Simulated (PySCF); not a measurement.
**CS (carbon monosulfide): B3LYP/6-31G(d) (spherical functions)**

Aim: the vertical singlet–triplet gap of CS (carbon monosulfide) at B3LYP/6-31G* (spherical functions), from 2 runs. The job is set up through a Python script.

The calculation is run with PySCF 2.14.0.

5 further runs of the same task are left out: 5 set aside as unsound or not needed.

**Measured values to compare with.**

From NIST CCCBDB, for the gas: dipole moment 1.98 D.

The runs below are set against these values where they give the same quantity.

**1. The system as given**

The species is CS (2 atoms), meant as a singlet with charge 0. SMILES: `[C-]#[S+]`. Geometry: the measured bond length.

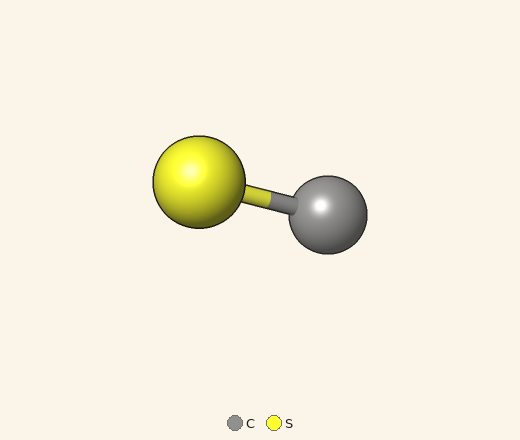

The structure, seen from a chosen angle (carbon grey, sulfur yellow).

**2. A single-point energy at B3LYP/6-31G(d) (spherical functions)**

Contents of input.py:

```python
from pyscf import gto, dft

system = gto.M(
    atom='''
C      0.000000     0.000000     0.000000
S      0.000000     0.000000     2.900618
''',
    verbose=3,
    unit='bohr',
    max_memory=1860,
    basis='6-31g*',
    spin=0,
)

mf = dft.RKS(system, xc='b3lyp')
mf.grids.level = 5
mf.conv_tol = 1e-10
mf.kernel()
if not mf.converged:
    mf = mf.newton().run(mf.mo_coeff, mf.mo_occ)

e_final = mf.e_tot
print(f'total energy: {e_final:.8f} hartree')
```

Launch:

```console
$ OMP_NUM_THREADS=1 python input.py
```

What it wrote:

```text
converged SCF energy = -436.20487031743
total energy: -436.20487032 hartree
```

Wall time 2.2 s (1 thread of Arm Neoverse V1, shared host); peak memory 0.2 GiB.

**3. The triplet at the same level**

Contents of input.py:

```python
from pyscf import gto, dft

molecule = gto.M(
    atom=[
    ('C', (0.000000, 0.000000, 0.000000)),
    ('S', (0.000000, 0.000000, 1.534941)),
],
    max_memory=1860,
    verbose=4,
    spin=2,
    basis='6-31g*',
)

myscf = dft.UKS(molecule)
myscf.xc = 'b3lyp'
myscf.grids.level = 5
myscf.conv_tol = 1e-10
myscf.kernel()
if not myscf.converged:
    myscf = myscf.newton().run(myscf.mo_coeff, myscf.mo_occ)

e_tot = myscf.e_tot
print('Final energy', e_tot)
```

Launch:

```console
$ OMP_NUM_THREADS=1 python input.py
```

What it wrote:

```text
PySCF version 2.14.0

[INPUT] num. atoms = 2
[INPUT] num. electrons = 22
[INPUT] charge = 0
[INPUT] spin (= nelec alpha-beta = 2S) = 2
[INPUT] symmetry False subgroup None
[INPUT] Mole.unit = angstrom
[INPUT] Symbol           X                Y                Z      unit          X                Y                Z       unit  Magmom
[INPUT]  1 C      0.000000000000   0.000000000000   0.000000000000 AA    0.000000000000   0.000000000000   0.000000000000 Bohr   0.0
[INPUT]  2 S      0.000000000000   0.000000000000   1.534941000000 AA    0.000000000000   0.000000000000   2.900618107366 Bohr   0.0

nuclear repulsion = 33.0963940948349
number of shells = 14
number of NR pGTOs = 78
number of NR cGTOs = 32
basis = 6-31g*
ecp = {}

******** <class 'pyscf.dft.uks.UKS'> ********
method = UKS
initial guess = minao
damping factor = 0
level_shift factor = 0
DIIS = <class 'pyscf.scf.diis.CDIIS'>
diis_start_cycle = 1
diis_space = 8
diis_damp = 0
SCF conv_tol = 1e-10
SCF conv_tol_grad = None
SCF max_cycles = 50
direct_scf = True
direct_scf_tol = 1e-13
number electrons alpha = 12  beta = 10
XC library pyscf.dft.libxc version 7.0.0
    S. Lehtola, C. Steigemann, M. J.T. Oliveira, and M. A.L. Marques.,  SoftwareX 7, 1–5 (2018)
XC functionals = b3lyp
    P. J. Stephens, F. J. Devlin, C. F. Chabalowski, and M. J. Frisch.,  J. Phys. Chem. 98, 11623 (1994)
radial grids:
    Treutler-Ahlrichs [JCP 102, 346 (1995); DOI:10.1063/1.469408] (M4) radial grids

becke partition: Becke, JCP 88, 2547 (1988); DOI:10.1063/1.454033
pruning grids: <function nwchem_prune>
grids dens level: 5
symmetrized grids: False
atomic radii adjust function: <function treutler_atomic_radii_adjust>
small_rho_cutoff = 0
Set gradient conv threshold to 1e-05
tot grids = 86032
init E= -436.327083680683

[... the frontier-level lines of each cycle are left out ...]



cycle= 1 E= -436.069740411807  delta_E= 0.257  |g|= 0.11  |ddm|= 1.41


cycle= 2 E= -436.066914038341  delta_E= 0.00283  |g|= 0.147  |ddm|= 0.26


cycle= 3 E= -436.077959049549  delta_E= -0.011  |g|= 0.069  |ddm|= 0.193


cycle= 4 E= -436.08126567155  delta_E= -0.00331  |g|= 0.011  |ddm|= 0.0824


cycle= 5 E= -436.081481728861  delta_E= -0.000216  |g|= 0.00376  |ddm|= 0.0274


cycle= 6 E= -436.081533564504  delta_E= -5.18e-05  |g|= 0.00205  |ddm|= 0.0132


cycle= 7 E= -436.081557352598  delta_E= -2.38e-05  |g|= 0.000619  |ddm|= 0.0128


cycle= 8 E= -436.081559425891  delta_E= -2.07e-06  |g|= 0.000132  |ddm|= 0.00436


cycle= 9 E= -436.081559460928  delta_E= -3.5e-08  |g|= 7.41e-06  |ddm|= 0.000551


cycle= 10 E= -436.081559461032  delta_E= -1.04e-10  |g|= 1.44e-06  |ddm|= 2.67e-05


cycle= 11 E= -436.081559461034  delta_E= -2.22e-12  |g|= 8.16e-07  |ddm|= 3.62e-06


Extra cycle  E= -436.081559461032  delta_E= 1.65e-12  |g|= 1.85e-06  |ddm|= 2.69e-06
converged SCF energy = -436.081559461032  <S^2> = 2.0207642  2S+1 = 3.013811
Final energy -436.08155946103244
```

It took 3.9 s on 1 thread of Arm Neoverse V1, shared host; peak memory 0.21 GiB.

**4. What came out**

Level: B3LYP/6-31G* (spherical functions).

| quantity | value |
| --- | --- |
| singlet: total energy | -436.20487 Eh |
| singlet: dipole moment | 1.57 D |
| singlet: HOMO energy | -8.39 eV |
| singlet: LUMO energy | -2.19 eV |
| singlet: HOMO–LUMO gap | 6.20 eV |
| triplet: total energy | -436.08156 Eh |
| triplet: dipole moment | 0.17 D |
| triplet: HOMO energy (highest over α and β) | -4.85 eV |
| triplet: ⟨S²⟩ | 2.021 |
| vertical energy of the triplet above the singlet | 3.355 eV |

In words: At this shape the triplet lies 3.36 eV (77 kcal/mol) above the singlet. At B3LYP/6-31G*: Experiment gives 1.98 D for the dipole moment (NIST CCCBDB), so the computed value is 0.41 D (20 %) too low.
